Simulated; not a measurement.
# Direct or indirect: TlCl (Pm-3m)

```
Tl Cl
1.0
     3.83400    0.00000    0.00000
     0.00000    3.83400    0.00000
     0.00000    0.00000    3.83400
Tl Cl
1 1
Direct
  0.00000 0.00000 0.00000
  0.50000 0.50000 0.50000
```

Method: LDA, independent particles, without spin-orbit coupling, line width 0.1 eV (Gaussian). The band structure gives a fundamental gap of 1.86 eV. The spectrum of vertical transitions near the edge:

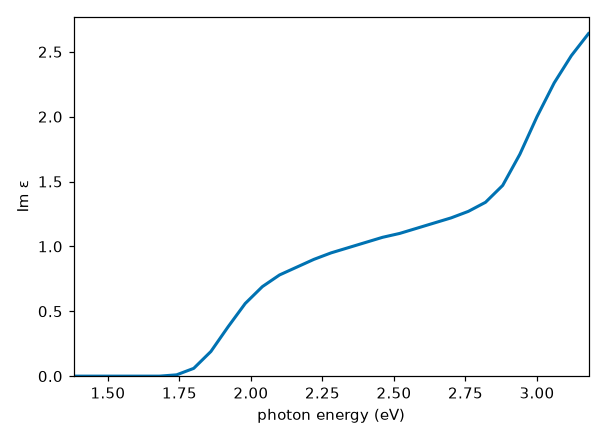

Task: Is the gap direct or indirect, and about where do vertical transitions set in?

Result: Direct: the band path has its least direct gap at the fundamental one, 1.86 eV, and the curves rise from there. Lines are broadened by 0.1 eV, which spreads the edge.

What the underlying runs cost (LDA, TlCl, 2 atoms, k-mesh 6×6×6, cutoff 420 eV), all on 4 threads of Intel Xeon at 2.50GHz (Skylake/Cascade Lake), shared host:

| run | dense mesh | wall time |
| --- | --- | --- |
| SCF and bands | – | 2.6 s |
| SCF and optical response | 6×6×6 | 7.7 s |

[Logs are printed without paths, hosts, clocks, repeated set-up lines and the standing remarks that a program may print on its own settings, such as how far it seeks lower states.]
